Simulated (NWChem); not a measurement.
# C2H6 (ethane) at 6 levels

We compute a comparison of 6 runs (B3LYP/def2-SVPD, BHLYP/def2-SVPD, M06-2X/def2-SVPD, M06-L/def2-SVPD, PBE0/def2-SVPD, r2SCAN/def2-SVPD) of C2H6 (ethane). 

The results are computed with NWChem 7.3.0.

**What is known from experiment.**

Gas-phase NMR on pure $^{13}$C-enriched ethane at room temperature, extrapolated to zero density, gives absolute isotropic shieldings for $^{13}$C$_2$H$_6$ of $180.775 \pm 0.002$ ppm for carbon and $29.889 \pm 0.002$ ppm for hydrogen [1]. Both rest on adopted shieldings of liquid TMS, $186.37$ and $32.815$ ppm [1], so the absolute carbon scale is less certain than the quoted error suggests. The spin–spin couplings are $^1J(\mathrm{C,H}) = 124.98 \pm 0.03$ Hz, $^1J(\mathrm{C,C}) = 35.00 \pm 0.02$ Hz, $^2J(\mathrm{C,H}) = -4.79 \pm 0.02$ Hz and $^3J(\mathrm{H,H}) = 8.08 \pm 0.02$ Hz [1]. The last is an average over internal rotation, to be compared with a weighted mean of gauche and trans couplings. Earlier measurements quoted in the same paper differ from these couplings by up to about $0.6$ Hz [1].

The infrared bands come from ethane formed within ices, not from the gas. The CH$_3$ rock lies at $822$ cm$^{-1}$ in a UV-irradiated CH$_3$OH:CH$_4$ ice at 30 K [2]. In an ice grown from C$_2$H$_2$, CO and H on gold at 10 K, bands at $1371$ and $2882$ cm$^{-1}$ are assigned to $\nu_6$ and $\nu_5$ [3]. Ethane produced from acetic acid in xenon at 10 K absorbs at $2880$ and $2973$ cm$^{-1}$ [4]; the lower band agrees with the $\nu_5$ position to $2$ cm$^{-1}$. Against a static calculation at the equilibrium geometry, vibrational averaging lowers both shieldings, while the C–H stretching bands fall roughly $100$ cm$^{-1}$ or more below harmonic values, mostly through anharmonicity and only by about $10$ cm$^{-1}$ through the surroundings.

Sources

[1] "Gas-Phase Studies of NMR Shielding and Indirect Spin–Spin Coupling in 13C-Enriched Ethane and Ethylene" (2024, doi:10.3390/molecules29184460)
[2] "Formation rates of complex organics in UV irradiated CH3OH-rich ices I: Experiments" (2009, arXiv:0908.1169)
[3] "Formation of interstellar propanal and 1-propanol ice: a pathway involving solid-state CO hydrogenation" (2019, arXiv:1905.07801)
[4] "UV-photoprocessing of acetic acid (CH3COOH)-bearing interstellar ice analogs" (2023, arXiv:2312.01845)

The runs below aren't set against these values.

## Step 1: The system as given

C2H6 has 8 atoms, charge 0, and is taken as a singlet. As SMILES, `CC`. The coordinates come from a PBE0-D4/def2-TZVP relaxation.

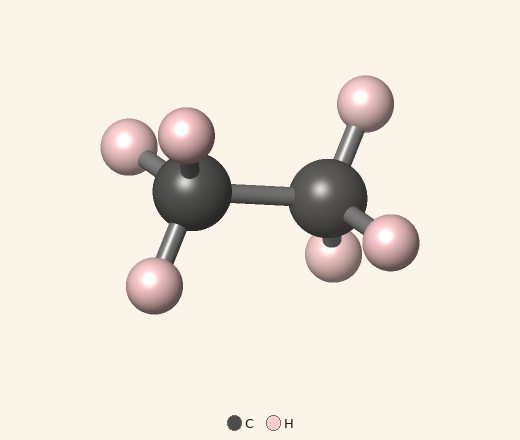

The structure, seen from a chosen angle (carbon dark grey, hydrogen pink).

## Step 2: Energy and forces at B3LYP/def2-SVPD (run 1)

File sp.nw:

```
start sp
memory 2200 mb
geometry noautosym nocenter noautoz
C    -0.326800    0.132200   -0.672500
C     0.326800   -0.132200    0.672500
H     0.070500   -0.529600   -1.445900
H    -1.407100   -0.025700   -0.629000
H    -0.158600    1.160200   -1.002400
H    -0.070400    0.529600    1.445900
H     1.407100    0.025600    0.628900
H     0.158500   -1.160100    1.002500
end
basis spherical bse
* library def2-SVPD
end
dft
xc b3lyp
grid xfine
convergence energy 1e-08
iterations 100
mulliken
end
task dft gradient
```

Command:

```
$ nwchem sp.nw > sp.out
```

What it wrote:

```text
[...]
          Wavefunction type:  closed shell.
          No. of atoms     :     8
          No. of electrons :    18
[...]
          Charge           :     0
          Spin multiplicity:     1
[...]
          AO basis - number of functions:    88
[...]
              XC Information
              --------------
                         B3LYP Method XC Potential
                     Hartree-Fock (Exact) Exchange  0.200
                        Slater Exchange Functional  0.800 local
                    Becke 1988 Exchange Functional  0.720 non-local
              Lee-Yang-Parr Correlation Functional  0.810
                  VWN I RPA Correlation Functional  0.190 local
[...]
 d= 0,ls=0.0,diis     1    -79.7587370266 -1.22D+02  1.20D-02  1.59D-01     5.7
[...]
 d= 0,ls=0.0,diis     7    -79.7769823472 -2.12D-10  4.66D-08  8.54D-12    32.3
         Total DFT energy =      -79.776982347158
      One electron energy =     -189.296172831207
           Coulomb energy =       80.264448953107
    Exchange-Corr. energy =      -13.073791048065
 Nuclear repulsion energy =       42.328532579008
[...]
      Total Density - Mulliken Population Analysis
     ---------------------------------------------
    Atom       Charge   Shell Charges
 -----------   ------   -------------------------------------------------------
    1 C    6     5.69   1.98  0.94 -0.42  0.09  2.15  0.68  0.03  0.25
    2 C    6     5.69   1.98  0.94 -0.42  0.09  2.15  0.68  0.03  0.25
    3 H    1     1.10   0.77  0.28  0.02  0.03
    4 H    1     1.10   0.77  0.28  0.02  0.03
    5 H    1     1.10   0.77  0.28  0.02  0.03
    6 H    1     1.10   0.77  0.28  0.02  0.03
    7 H    1     1.10   0.77  0.28  0.02  0.03
    8 H    1     1.10   0.77  0.28  0.02  0.03
[...]
  wavefunction    = closed shell
                         DFT ENERGY GRADIENTS
    atom               coordinates                        gradient
                 x          y          z           x          y          z
   1 C      -0.617562   0.249822  -1.270841    0.000076  -0.000036   0.000247
   2 C       0.617562  -0.249822   1.270841   -0.000076   0.000025  -0.000229
   3 H       0.133226  -1.000799  -2.732355   -0.001758   0.002975   0.003570
   4 H      -2.659033  -0.048566  -1.188638    0.004943   0.000704  -0.000135
   5 H      -0.299711   2.192460  -1.894261   -0.000725  -0.004677   0.001571
   6 H      -0.133037   1.000799   2.732355    0.001764  -0.002999  -0.003582
   7 H       2.659033   0.048377   1.188449   -0.004950  -0.000704   0.000130
   8 H       0.299522  -2.192271   1.894450    0.000726   0.004712  -0.001572
[...]
```

Run time: 42 s. Hardware: 1 thread of Intel Xeon Platinum 8259CL at 2.50GHz (Skylake/Cascade Lake), shared host; peak memory 0.14 GiB.

## Step 3: Energy and forces at BHLYP/def2-SVPD (run 2)

File test.nw:

```
start test
memory stack 880 mb heap 220 mb global 1100 mb

geometry units angstrom noautosym nocenter noautoz
  C    -0.326800    0.132200   -0.672500
  C     0.326800   -0.132200    0.672500
  H     0.070500   -0.529600   -1.445900
  H    -1.407100   -0.025700   -0.629000
  H    -0.158600    1.160200   -1.002400
  H    -0.070400    0.529600    1.445900
  H     1.407100    0.025600    0.628900
  H     0.158500   -1.160100    1.002500
end

basis spherical bse
  * library def2-SVPD
end

dft
  xc bhlyp
  grid xfine
  convergence energy 1e-08
  maxiter 100
  mulliken
end

task dft gradient
```

Command:

```
$ nwchem test.nw > test.out
```

What it wrote:

```text
[...]
          Wavefunction type:  closed shell.
          No. of atoms     :     8
          No. of electrons :    18
[...]
          Charge           :     0
          Spin multiplicity:     1
[...]
          AO basis - number of functions:    88
[...]
              XC Information
              --------------
                        BHLYP Method XC Functional
                     Hartree-Fock (Exact) Exchange  0.500
                        Slater Exchange Functional  0.500 local
                    Becke 1988 Exchange Functional  0.500 non-local
              Lee-Yang-Parr Correlation Functional  1.000
[...]
 d= 0,ls=0.0,diis     1    -79.6979854191 -1.22D+02  7.54D-03  1.20D-01     4.9
[...]
 d= 0,ls=0.0,diis     7    -79.7150242210 -6.28D-10  7.04D-08  2.49D-11    30.3
         Total DFT energy =      -79.715024220958
      One electron energy =     -189.270558130635
           Coulomb energy =       80.245275539789
    Exchange-Corr. energy =      -13.018274209120
 Nuclear repulsion energy =       42.328532579008
[...]
      Total Density - Mulliken Population Analysis
     ---------------------------------------------
    Atom       Charge   Shell Charges
 -----------   ------   -------------------------------------------------------
    1 C    6     5.83   1.99  0.92 -0.31  0.07  2.11  0.80  0.03  0.22
    2 C    6     5.83   1.99  0.92 -0.31  0.07  2.11  0.80  0.03  0.22
    3 H    1     1.06   0.77  0.23  0.02  0.03
    4 H    1     1.06   0.77  0.23  0.02  0.03
    5 H    1     1.06   0.77  0.23  0.02  0.03
    6 H    1     1.06   0.77  0.23  0.02  0.03
    7 H    1     1.06   0.77  0.23  0.02  0.03
    8 H    1     1.06   0.77  0.23  0.02  0.03
[...]
  wavefunction    = closed shell
                         DFT ENERGY GRADIENTS
    atom               coordinates                        gradient
                 x          y          z           x          y          z
   1 C      -0.617562   0.249822  -1.270841    0.000217  -0.000093   0.000542
   2 C       0.617562  -0.249822   1.270841   -0.000217   0.000082  -0.000524
   3 H       0.133226  -1.000799  -2.732355    0.000062  -0.000164  -0.000314
   4 H      -2.659033  -0.048566  -1.188638   -0.000322  -0.000019  -0.000103
   5 H      -0.299711   2.192460  -1.894261   -0.000004   0.000287  -0.000186
   6 H      -0.133037   1.000799   2.732355   -0.000055   0.000140   0.000303
   7 H       2.659033   0.048377   1.188449    0.000315   0.000018   0.000097
   8 H       0.299522  -2.192271   1.894450    0.000004  -0.000251   0.000186
[...]
```

Wall time 39 s (1 thread of Intel Xeon Platinum 8259CL at 2.50GHz (Skylake/Cascade Lake), shared host); peak memory 0.14 GiB.

Runs 3 to 5 aren't shown in full; the table further down has their settings and results.

## Step 4: Energy and gradient at r2SCAN/def2-SVPD (run 6)

File c2h6.nw:

```
start c2h6
memory stack 880 mb heap 220 mb global 1100 mb

geometry units angstroms noautosym nocenter noautoz
 C     -0.326800     0.132200    -0.672500
 C      0.326800    -0.132200     0.672500
 H      0.070500    -0.529600    -1.445900
 H     -1.407100    -0.025700    -0.629000
 H     -0.158600     1.160200    -1.002400
 H     -0.070400     0.529600     1.445900
 H      1.407100     0.025600     0.628900
 H      0.158500    -1.160100     1.002500
end

basis spherical bse
 * library def2-SVPD
end

dft
 xc r2scan
 grid xfine
 convergence energy 1e-08
 maxiter 100
 mulliken
end

task dft gradient
```

Command:

```
$ nwchem c2h6.nw > c2h6.out
```

What it wrote:

```text
[...]
          Wavefunction type:  closed shell.
          No. of atoms     :     8
          No. of electrons :    18
[...]
          Charge           :     0
          Spin multiplicity:     1
[...]
          AO basis - number of functions:    88
[...]
              XC Information
              --------------
                      r^2SCAN Method XC Functional
               r^2SCAN metaGGA Exchange Functional  1.000
                     r^2SCAN Correlation Potential  1.000
[...]
 d= 0,ls=0.0,diis     1    -79.6980846047 -1.22D+02  7.52D-03  1.30D-01     6.1
[...]
 d= 0,ls=0.0,diis     7    -79.7120015227 -5.33D-11  1.46D-07  6.15D-12    43.0
         Total DFT energy =      -79.712001522696
      One electron energy =     -189.303613155964
           Coulomb energy =       80.270702020832
    Exchange-Corr. energy =      -13.007622966572
 Nuclear repulsion energy =       42.328532579008
[...]
      Total Density - Mulliken Population Analysis
     ---------------------------------------------
    Atom       Charge   Shell Charges
 -----------   ------   -------------------------------------------------------
    1 C    6     5.98   1.98  0.93 -0.22  0.07  2.12  0.86  0.03  0.21
    2 C    6     5.98   1.98  0.93 -0.22  0.07  2.12  0.86  0.03  0.21
    3 H    1     1.01   0.76  0.19  0.03  0.03
    4 H    1     1.01   0.76  0.19  0.03  0.03
    5 H    1     1.01   0.76  0.19  0.03  0.03
    6 H    1     1.01   0.76  0.19  0.03  0.03
    7 H    1     1.01   0.76  0.19  0.03  0.03
    8 H    1     1.01   0.76  0.19  0.03  0.03
[...]
  wavefunction    = closed shell
                         DFT ENERGY GRADIENTS
    atom               coordinates                        gradient
                 x          y          z           x          y          z
   1 C      -0.617562   0.249822  -1.270841   -0.001044   0.000418  -0.002058
   2 C       0.617562  -0.249822   1.270841    0.001043  -0.000429   0.002076
   3 H       0.133226  -1.000799  -2.732355   -0.001726   0.002939   0.003564
   4 H      -2.659033  -0.048566  -1.188638    0.004910   0.000691  -0.000104
   5 H      -0.299711   2.192460  -1.894261   -0.000704  -0.004637   0.001586
   6 H      -0.133037   1.000799   2.732355    0.001732  -0.002963  -0.003576
   7 H       2.659033   0.048377   1.188449   -0.004916  -0.000691   0.000099
   8 H       0.299522  -2.192271   1.894450    0.000704   0.004672  -0.001587
[...]
```

Wall time 62 s (1 thread of Intel Xeon Platinum 8259CL at 2.50GHz (Skylake/Cascade Lake), shared host); peak memory 0.14 GiB.

## Step 5: All runs side by side

```tsv
run	level	energy (Eh)	dipole moment (D)	HOMO energy (eV)	LUMO energy (eV)	wall time
1	B3LYP/def2-SVPD	-79.776982	0.00	-9.39	0.60	42 s
2	BHLYP/def2-SVPD	-79.715024	0.00	-11.01	1.35	39 s
3	M06-2X/def2-SVPD	-79.714374	0.00	-10.92	1.22	63 s
4	M06-L/def2-SVPD	-79.756404	0.00	–	–	75 s
5	PBE0/def2-SVPD	-79.667855	0.00	-9.58	0.92	46 s
6	r2SCAN/def2-SVPD	-79.712002	0.00	-8.44	1.18	62 s
```

## Step 6: Results

| quantity | value |
| --- | --- |
| run 6: total energy | -79.71200 Eh |
| run 6: dipole moment | 0.00 D |
| run 6: HOMO energy | -8.44 eV |
| run 6: LUMO energy | 1.18 eV |
| run 6: HOMO–LUMO gap | 9.62 eV |
| run 6: largest force on an atom | 0.256 eV/Å |

Over runs 1, 2, 3, 5, 6 the HOMO–LUMO gap runs from 9.62 eV (r2SCAN/def2-SVPD) to 12.36 eV (BHLYP/def2-SVPD). Totals of different functionals can't be ranked against each other. All runs together took 5.4 min, the longest 75 s.
